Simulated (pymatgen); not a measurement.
# Site occupancy in a powder pattern: Fe for Mn in Mn₅B₂Si

Mn₅B₂Si in the tetragonal space group I4/mcm, a = 5.559 Å and c = 10.329 Å (computed by DFT). Kinematic patterns for neutrons of 2.0775 Å, with 50 % of the Mn atoms replaced at random by Fe. Each pattern is scaled to its strongest line.

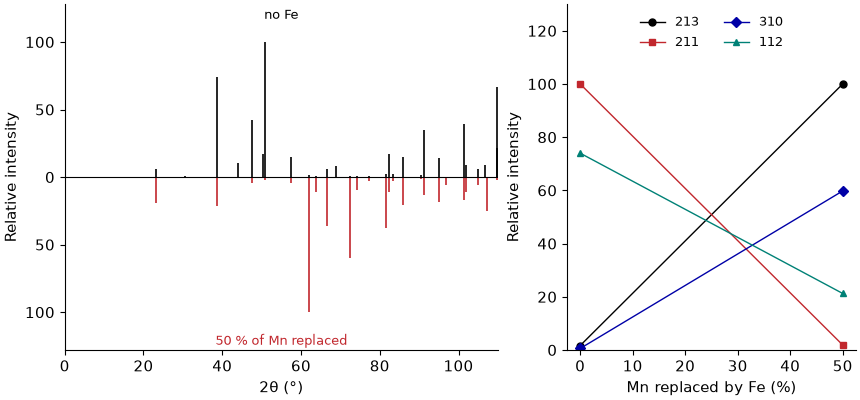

(213) at 62.05° changes most, from 2 % of the strongest line to 100 %. For neutrons Mn has a scattering length of −3.7 fm and Fe one of 9.4 fm, so the site's average goes to 2.9 fm. The cell was kept fixed, so the lines stay where they are; in a real solid solution the lattice constants would change too and shift them. The run says nothing on whether this crystal structure is the stable one.

Measured cost of the runs behind these results (pymatgen, neutron powder pattern, Mn5SiB2): 2 runs, 1.4 s each, on 1 thread of Arm Neoverse V1, shared host.
